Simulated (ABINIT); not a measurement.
Phonon calculation, with input and output: TiAl (part 1 of 2)

System: TiAl (Pm-3m, 2 atoms in the cell).
Method: Kohn-Sham DFT of a periodic cell, PBEsol, PseudoDojo NC SR PBEsol v0.4.1 standard, no spin polarisation (ABINIT 10.8.3).

The structure derives from a Materials Project entry.

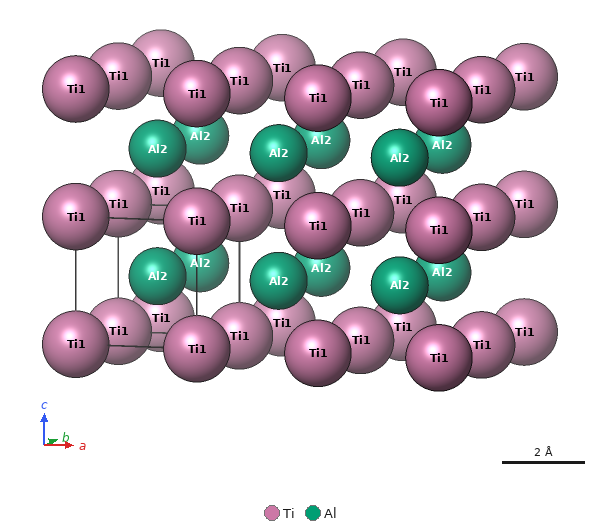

**Figure 1.** The structure as given in the input (spheres-only view of the cell of the calculation, repeated 3 × 2 × 2, seen slightly off an axis; atoms are numbered from 1 in the order of the input). An atom can appear more than once, as a periodic image.

**Input**
```
# Datasets
ndtset 2

# Pseudopotentials
pp_dirpath "./"
pseudos "Ti.upf, Al.upf"

# Structure
acell 3*1.0
rprim
     5.9610726520     0.0000000000     0.0000000000
     0.0000000000     5.9610726520     0.0000000000
     0.0000000000     0.0000000000     5.9610726520
ntypat 2
znucl 22 13
natom 2
typat 1 2
chkprim 0
chksymtnons 0
tolsym 1.0e-6
xred
            0.0            0.0            0.0
            1/2            1/2            1/2

# Plane-wave basis
ecut 1142.878222 eV
ecutsm 0.5

# k points
ngkpt 10 10 10
nshiftk 1
shiftk 0.0 0.0 0.0

# Exchange and correlation
ixc -116133

# Bands and occupations
nband 16
occopt 3
tsmear 0.00734986

# SCF cycle
nstep 80

# Output
prteig 0
prtebands 0
prtwf 0
prtden 0
prtpot 0

# Dataset 1: ground state
kptopt1 1
tolvrs1 1.0e-15
prtwf1 1
tolwfr1 1.0e-14
nbdbuf1 4
nline1 6

# Dataset 2: response at q = 0 to atomic displacements
rfphon2 1
rfatpol2 1 2
rfdir2 1 1 1
getwfk2 1
kptopt2 2
nqpt2 1
qpt2 0.0 0.0 0.0
tolvrs2 1.0e-9
```

**File mrgddb.in**
```
merged_DDB
TiAl
2
runo_DS1_DDB
runo_DS2_DDB
```

**File anaddb.abi**
```
ddb_filepath "merged_DDB"
output_file "anaddb.abo"
outdata_prefix "ana"
asr 1
chneut 0
dipdip 0
dieflag 0
enunit 0
eivec 1
nph1l 1
qph1l 0.0 0.0 0.0 1.0
```

Run on 1 thread of Intel Xeon (Granite Rapids), 32 GiB of memory available, shared host.

Launched with:
```bash
abinit run.abi > log 2>&1
mrgddb < mrgddb.in > mrgddb.log 2>&1
anaddb anaddb.abi > anaddb.log 2>&1
```

**What the program printed**
```
.Version 10.8.3 of ABINIT
 DATASET    1 : space group Pm -3 m (#221); Bravais cP (primitive cubic)
================================================================================
 Values of the parameters that define the memory need for DATASET  1.
     intxc =       0    ionmov =       0      iscf =       7    lmnmax =       6
     lnmax =       6     mgfft =      36  mpssoang =       3    mqgrid =    3001
     natom =       2  nloc_mem =       1    nspden =       1   nspinor =       1
    nsppol =       1      nsym =      48    n1xccc =    2501    ntypat =       2
    occopt =       3   xclevel =       2
       mpw =        2778          nfft =       46656          nkpt =          56
================================================================================
================================================================================

 DATASET    2 : space group Pm -3 m (#221); Bravais cP (primitive cubic)
================================================================================
 Values of the parameters that define the memory need for DATASET  2 (RF).
     intxc =       0      iscf =       7    lmnmax =       6     lnmax =       6
     mgfft =      36  mpssoang =       3    mqgrid =    3001     natom =       2
  nloc_mem =       1    nspden =       1   nspinor =       1    nsppol =       1
      nsym =      48    n1xccc =    2501    ntypat =       2    occopt =       3
   xclevel =       2
      nfft =       46656          nkpt =         504
================================================================================
================================================================================

--------------------------------------------------------------------------------
------------- Echo of variables that govern the present computation ------------
--------------------------------------------------------------------------------
 -outvars: echo values of preprocessed input variables --------
            acell      1.0000000000E+00  1.0000000000E+00  1.0000000000E+00 Bohr
              amu      4.78800000E+01  2.69815390E+01
          chkprim           0
      chksymtnons           0
             ecut      4.20000000E+01 Hartree
           ecutsm      5.00000000E-01 Hartree
           getwfk1          0
           getwfk2          1
                       outvar_i_n : Printing only first  50 k-points.
              ixc     -116133
           jdtset        1    2
                       outvar_i_n : Printing only first  50 k-points.
           kptopt1          1
           kptopt2          2
         kptrlatt       10    0    0      0   10    0      0    0   10
          kptrlen      5.96107265E+01
            natom           2
            nband1         16
            nband2         16
           nbdbuf1          4
           nbdbuf2          2
           ndtset           2
            ngfft          36      36      36
             nkpt1         56
             nkpt2        504
            nline1          6
            nline2          4
             nqpt1          0
             nqpt2          1
            nstep          80
             nsym          48
           ntypat           2
                       prtocc : prtvol=0, do not print more k-points.
                       prtocc : prtvol=0, do not print more k-points.
           occopt           3
        optdriver1          0
        optdriver2          1
           prtden           0
        prtebands           0
           prteig           0
            prtwf1          1
            prtwf2          0
           rfphon1          0
           rfphon2          1
            rprim      5.9610726520E+00  0.0000000000E+00  0.0000000000E+00
                       0.0000000000E+00  5.9610726520E+00  0.0000000000E+00
                       0.0000000000E+00  0.0000000000E+00  5.9610726520E+00
          spgroup         221
           tolsym      1.00000000E-06
           tolvrs1     1.00000000E-15
           tolvrs2     1.00000000E-09
           tolwfr1     1.00000000E-14
           tolwfr2     0.00000000E+00
           tsmear      7.34986000E-03 Hartree
            typat      1  2
                       outvars : Printing only first  50 k-points.
           xangst      0.0000000000E+00  0.0000000000E+00  0.0000000000E+00
                       1.5772318989E+00  1.5772318989E+00  1.5772318989E+00
            xcart      0.0000000000E+00  0.0000000000E+00  0.0000000000E+00
                       2.9805363260E+00  2.9805363260E+00  2.9805363260E+00
             xred      0.0000000000E+00  0.0000000000E+00  0.0000000000E+00
                       5.0000000000E-01  5.0000000000E-01  5.0000000000E-01
            znucl       22.00000   13.00000

================================================================================

 chkinp: Checking input parameters for consistency, jdtset=   1.

 chkinp: Checking input parameters for consistency, jdtset=   2.

================================================================================
== DATASET  1 ==================================================================

--- !DatasetInfo
iteration_state: {dtset: 1, }
dimensions: {natom: 2, nkpt: 56, mband: 16, nsppol: 1, nspinor: 1, nspden: 1, mpw: 2778, }
cutoff_energies: {ecut:  42.0, pawecutdg:  -1.0, }
electrons: {nelect:   1.50000000E+01, charge:   0.00000000E+00, occopt:   3.00000000E+00, tsmear:   7.34986000E-03, }
meta: {optdriver: 0, ionmov: 0, optcell: 0, iscf: 7, paral_kgb: 0, }
...

 Real(R)+Recip(G) space primitive vectors, cartesian coordinates (Bohr,Bohr^-1):
 R(1)=  5.9610727  0.0000000  0.0000000  G(1)=  0.1677550  0.0000000  0.0000000
 R(2)=  0.0000000  5.9610727  0.0000000  G(2)=  0.0000000  0.1677550  0.0000000
 R(3)=  0.0000000  0.0000000  5.9610727  G(3)=  0.0000000  0.0000000  0.1677550
 Unit cell volume ucvol=  2.1182306E+02 bohr^3
 Angles (23,13,12)=  9.00000000E+01  9.00000000E+01  9.00000000E+01 degrees

 getcut: wavevector=  0.0000  0.0000  0.0000  ngfft=  36  36  36
         ecut(hartree)=     42.000   => boxcut(ratio)=   2.07009

--- Pseudopotential description ------------------------------------------------
- pspini: atom type   1  psp file is ./Ti.upf
  22.00000  12.00000  180301                  znucl, zion, pspdat
12 -116133 2 -1 1586                          pspcod,pspxc,lmax,lloc,mmax
     nproj     2     2     2

- pspini: atom type   2  psp file is ./Al.upf
  13.00000   3.00000  180301                  znucl, zion, pspdat
12 -116133 2 -1 1876                          pspcod,pspxc,lmax,lloc,mmax
     nproj     2     2     2

   2.31814420E+02                                ecore*ucvol(ha*bohr**3)
--------------------------------------------------------------------------------

================================================================================

--- !BeginCycle
iteration_state: {dtset: 1, }
solver: {iscf: 7, nstep: 80, nline: 6, wfoptalg: 0, }
tolerances: {tolwfr: 1.00E-14, tolvrs: 1.00E-15, }
...

     iter   Etot(hartree)      deltaE(h)  residm     vres2
 ETOT  1  -61.616269083110    -6.162E+01 4.472E-02 2.404E+01
 ETOT  2  -61.631870730893    -1.560E-02 1.231E-05 6.484E+01
 ETOT  3  -61.646126075237    -1.426E-02 2.328E-04 1.093E-01
 ETOT  4  -61.646135631360    -9.556E-06 8.473E-07 9.455E-04
 ETOT  5  -61.646135883519    -2.522E-07 4.573E-09 3.245E-06
 ETOT  6  -61.646135884020    -5.013E-10 1.924E-11 2.990E-08
 ETOT  7  -61.646135884025    -4.718E-12 9.298E-14 3.827E-10
 ETOT  8  -61.646135884025     2.274E-13 9.417E-15 2.059E-12
 ETOT  9  -61.646135884026    -1.180E-12 9.757E-15 3.601E-14
 ETOT 10  -61.646135884025     4.547E-13 9.841E-15 1.206E-15
 ETOT 11  -61.646135884024     1.101E-12 9.863E-15 1.330E-18

 At SCF step   11  max residual=  9.86E-15 < tolwfr=  1.00E-14 AND vres2   =  1.33E-18 < tolvrs=  1.00E-15 =>converged.

 Cartesian components of stress tensor (hartree/bohr^3)
  sigma(1 1)= -3.59597320E-05  sigma(3 2)=  0.00000000E+00
  sigma(2 2)= -3.59597320E-05  sigma(3 1)=  0.00000000E+00
  sigma(3 3)= -3.59597320E-05  sigma(2 1)=  0.00000000E+00

--- !ResultsGS
iteration_state: {dtset: 1, }
comment   : Summary of ground state results
lattice_vectors:
- [  5.9610727,   0.0000000,   0.0000000, ]
- [  0.0000000,   5.9610727,   0.0000000, ]
- [  0.0000000,   0.0000000,   5.9610727, ]
lattice_lengths: [   5.96107,    5.96107,    5.96107, ]
lattice_angles: [ 90.000,  90.000,  90.000, ] # degrees, (23, 13, 12)
lattice_volume:   2.1182306E+02
convergence: {deltae:  1.101E-12, res2:  1.330E-18, residm:  9.863E-15, diffor: null, }
etotal    :  -6.16461359E+01
entropy   :   0.00000000E+00
fermie    :   3.54600525E-01
cartesian_stress_tensor: # hartree/bohr^3
- [ -3.59597320E-05,   0.00000000E+00,   0.00000000E+00, ]
- [  0.00000000E+00,  -3.59597320E-05,   0.00000000E+00, ]
- [  0.00000000E+00,   0.00000000E+00,  -3.59597320E-05, ]
pressure_GPa:   1.0580E+00
xred      :
- [  0.0000E+00,   0.0000E+00,   0.0000E+00, Ti]
- [  5.0000E-01,   5.0000E-01,   5.0000E-01, Al]
cartesian_forces: # hartree/bohr
- [ -0.00000000E+00,  -0.00000000E+00,  -0.00000000E+00, ]
- [ -0.00000000E+00,  -0.00000000E+00,  -0.00000000E+00, ]
force_length_stats: {min:   0.00000000E+00, max:   0.00000000E+00, mean:   0.00000000E+00, }
...

 Integrated electronic density in atomic spheres:
 ------------------------------------------------
 Atom  Sphere_radius  Integrated_density
    1        2.00000          9.53389508
    2        2.00000          0.93214636
================================================================================

 ----iterations are completed or convergence reached----

 Mean square residual over all n,k,spin=   28.106E-16; max=  98.631E-16
 reduced coordinates (array xred) for    2 atoms
       0.000000000000      0.000000000000      0.000000000000
       0.500000000000      0.500000000000      0.500000000000
 rms dE/dt=  0.0000E+00; max dE/dt=  0.0000E+00; dE/dt below (all hartree)
    1       0.000000000000      0.000000000000      0.000000000000
    2       0.000000000000      0.000000000000      0.000000000000

 cartesian coordinates (angstrom) at end:
    1      0.00000000000000     0.00000000000000     0.00000000000000
    2      1.57723189891774     1.57723189891774     1.57723189891774

 cartesian forces (hartree/bohr) at end:
    1     -0.00000000000000    -0.00000000000000    -0.00000000000000
    2     -0.00000000000000    -0.00000000000000    -0.00000000000000
 frms,max,avg= 0.0000000E+00 0.0000000E+00   0.000E+00  0.000E+00  0.000E+00 h/b

 cartesian forces (eV/Angstrom) at end:
    1     -0.00000000000000    -0.00000000000000    -0.00000000000000
    2     -0.00000000000000    -0.00000000000000    -0.00000000000000
 frms,max,avg= 0.0000000E+00 0.0000000E+00   0.000E+00  0.000E+00  0.000E+00 e/A
 length scales=  1.000000000000  1.000000000000  1.000000000000 bohr
              =  0.529177210544  0.529177210544  0.529177210544 angstroms
 Fermi (or HOMO) energy (hartree) =   0.35460   Average Vxc (hartree)=  -0.41026
 Eigenvalues (hartree) for nkpt=  56  k points:
 kpt#   1, nband= 16, wtk=  0.00100, kpt=  0.0000  0.0000  0.0000 (reduced coord)
  -1.72334   -0.85289   -0.85289   -0.85289    0.01168    0.30140    0.30140    0.42443
   0.42443    0.42443    0.52204    0.52204    0.52204    0.68686    0.68686    0.80360
      occupation numbers for kpt#   1
   2.00000    2.00000    2.00000    2.00000    2.00000    1.99856    1.99856    0.00015
   0.00015    0.00015    0.00000    0.00000    0.00000    0.00000    0.00000    0.00000
 prteigrs : prtvol=0 or 1, do not print more k-points.
```
